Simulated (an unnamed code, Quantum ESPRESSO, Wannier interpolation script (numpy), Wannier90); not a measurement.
# TiRh: Hall conductivities by two programs, part 2 of 2

The same cell of TiRh goes through two programs. Which numbers are robust?

unnamed code, and Quantum ESPRESSO with Wannier90; PBE, plane waves, spinors with spin–orbit coupling; Wannier interpolation.

So far. Step 4 (Sums over the zone): On the meshes from coarse to fine the spin Hall component z:xy at 300 K reads 115, 187 and 154 (hbar/e) S/cm. The last step changes it by about 21 %, so the sum is not converged. Step 5 (Self-consistent run, Quantum ESPRESSO): The run, held to time reversal, converged; its Fermi energy lies at 18.67 eV on this program's zero.

### Step 9. Berry-phase sums

Level of this step: Wannier interpolation of PBE plane-wave DFT on spinors with spin-orbit coupling, PseudoDojo norm-conserving fully relativistic potentials; rigid bands, intrinsic parts (Wannier interpolation script (numpy)).

The same sums are made on Wannier90's model.

A script takes Wannier90's subspace and gauge as they are, with no iterations of its own, and reads the exact spin matrices. Pairs of states closer than 0.02 eV are damped in the spin and orbital sums (the key broadening serves the optics alone). Meshes are rounded to multiples of the Wannier mesh, and the results are averaged over the point group, which imposes its zeros and equalities. 

File berry.in:

```
seed = w
model = wannier90
reduce_mesh = true
fermi_energy = 18.66722
temperature = 300
threads = 2
electrons = 13
meshes = 20 20 16  40 40 32  60 60 48
outer_window = 11.0 62.54
frozen_window = 11.0 21.67
broadening = 0.05
```

Command:

```console
python berry.py berry.in
```

The log of the run:

```text
Wannier interpolation of Berry-phase quantities

 bands 74, functions 36, k-points 100 (5 5 4), neighbours 6
 states in the outer window: 68 to 72; frozen: 20 to 24
 subspace: Omega_I = 27.0786 A^2 [...]; least singular value of the projections 1.26e-01; [...]; share on the trial orbitals 0.9916
 total spread 46.6414 A^2
   n      centre (A)                     spread (A^2)
   1    1.4940    1.4940    1.6750     2.0105
   2    1.4940    1.4940    1.6750     2.0105
   3    1.4940    1.4940    1.6750     2.0548
   4    1.4940    1.4940    1.6750     2.0548
   5    1.4940    1.4940    1.6750     1.9438
   6    1.4940    1.4940    1.6750     1.9438
[...]
sums are averaged over 32 operations of the point group (16 with time reversal)
 Fermi level of the model for 13 electrons at 300 K: 18.6593 eV (-8 meV from the typed one)
 model ready after 19 s

 anomalous Hall conductivity at the Fermi level (S/cm)
   mesh            T = 0: yz          zx          xy    |  T: yz          zx          xy       seconds   points summed
   20   20   16          0.0         0.0         0.0  |         0.0         0.0         0.0       9.7      6400
   40   40   32          0.0         0.0         0.0  |         0.0         0.0         0.0      11.4      7500
   60   60   48          0.0         0.0         0.0  |         0.0         0.0         0.0      29.2     19600
 mesh 20 20 16: spin Hall z:xy x:yz y:zx     107.4      88.5     142.5; orbital    3654.6    3635.2    3720.8; Nernst   0.000   0.000   0.000
 mesh 40 40 32: spin Hall z:xy x:yz y:zx     156.2     145.0     191.4; orbital    3728.3    3654.8    3616.5; Nernst   0.000   0.000   0.000
 mesh 60 60 48: spin Hall z:xy x:yz y:zx     136.7     122.5     161.6; orbital    3624.9    3653.4    3588.5; Nernst   0.000   0.000   0.000
 largest part removed by the averaging on the shifted mesh 20 20 16 (noise of model and mesh): ahc 0, shc 117, ohc 723

 at the Fermi level, T = 300 K: states below 12.999, density of states 2.804 /eV a cell
[...]
plasma energies xx yy zz (eV):    5.308    5.308    6.435
[...]
spin Hall conductivity ((hbar/e) S/cm); rows current, columns field
   x         0.0        0.0        0.0
             0.0        0.0      122.5
             0.0     -161.6        0.0
   y         0.0        0.0     -122.5
             0.0        0.0        0.0
           161.6        0.0        0.0
   z         0.0      136.7        0.0
          -136.7        0.0        0.0
             0.0        0.0        0.0
 orbital (atom-centred) Hall conductivity ((hbar/e) S/cm); rows current, columns field
   x         0.0        0.0        0.0
             0.0        0.0     3653.4
             0.0    -3588.5        0.0
   y         0.0        0.0    -3653.4
             0.0        0.0        0.0
          3588.5        0.0        0.0
   z         0.0     3624.9        0.0
         -3624.9        0.0        0.0
             0.0        0.0        0.0
[...]
done after 70 s
```

Run time: 70 s. Hardware: 2 threads of Arm Neoverse V1, shared host; peak memory 0.45 GiB; 2.3 min of CPU time.

The model follows the run's bands within 1.5 eV of the Fermi energy to 18 meV r.m.s. and 87 meV at worst, inside the 50 and 400 meV that were set as limits.

On the meshes from coarse to fine the spin Hall component z:xy at 300 K reads 107, 156 and 137 (hbar/e) S/cm. The last step changes it by about 14 %, so the sum is not converged.

### Step 10. The two chains compared

Potentials: PAW in the unnamed code, norm-conserving in Quantum ESPRESSO. Cutoffs 420 and 1020.4 eV, self-consistent meshes 7×7×6 and 7×7×6, smearing 0.05 and 0.05 eV.

```tsv
quantity	unnamed code	Quantum ESPRESSO
spin Hall conductivity ((hbar/e) S/cm)	154	137
miss along the path near the Fermi energy, r.m.s. (eV)	0.02271	0.018
```

The runs together, line x:yz. Spin Hall conductivity, x:yz against shift of the Fermi energy, zero at the neutral filling; values in (hbar/e) S/cm:

```tsv
shift of the Fermi energy (eV)	unnamed code	Quantum ESPRESSO
-1.4	130	130
-1.2	248	258
-1.0	592	596
-0.8	119	115
-0.6	167	160
-0.4	125	124
-0.2	88.8	90.3
0.0	109	122
0.2	-145	-146
0.4	6.4	3.2
0.6	72.3	71.6
0.8	-110	-95.6
1.0	102	94.4
1.2	192	184
1.4	116	82.5
```

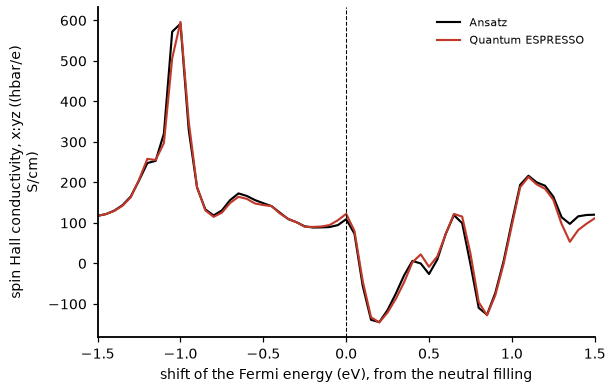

Spin Hall conductivity, x:yz against shift of the Fermi energy.

### Step 11. Results

```
spin Hall conductivity, unnamed          : 154 (hbar/e) S/cm
spin Hall conductivity, Quantum ESPRESSO : 137 (hbar/e) S/cm
```

The spin Hall conductivities, 154 and 137, differ by 11 % of the larger, which lies inside the last mesh step of the sums (32), so no difference between the programs is shown. In doubt for the unnamed code: the spin Hall value (not converged in the mesh; on the coarsest mesh the averaging over the point group removed a part that isn't small against it). In doubt for Quantum ESPRESSO: the spin Hall value (not converged in the mesh; on the coarsest mesh the averaging over the point group removed a part that isn't small against it). Over the scan the two curves (x:yz) lie furthest apart at a shift of -1.05 eV (572 against 506), which is 11 % of the larger curve's peak; it is a single point of the scan and may be an artefact of the mesh. Both models are summed by one script on like meshes, so this tests the states and the Wannier functions, not the sum. The spin operators differ too: projected for the unnamed code, exact for Quantum ESPRESSO. postw90, at 0 K, on coarse meshes and at the typed Fermi energy, gives a spin Hall component z:xy of 158 on 15×15×12; sums at 0 K on such meshes scatter, so these are rough checks. The orbital Hall values in the logs, 3170 and 3625, rest on different operators (the key l_leaves_out is set in one alone) and can't be compared. Only the intrinsic part is computed; wherever there are carriers, scattering adds side-jump and skew parts of either sign.

[Logs and program files are shortened in this print: banners, set-up blocks, solver, clock and traceback lines can be left out without a mark of their own.]

[Logs are printed without paths, hosts, clocks, repeated set-up lines and the standing remarks that a program may print on its own settings, such as how far it seeks lower states.]

[Hosts, paths, dates, database ids (printed as entryN), source tags and the programs' standing remarks are cut or masked in the printed files.]

[Where a cell is said to come from a database of computed structures, the database is the Materials Project.]

[Lattice constants of own cells that a recipe calls measured were typed without a cited source.]

[This study's Quantum ESPRESSO runs used version 7.5.]
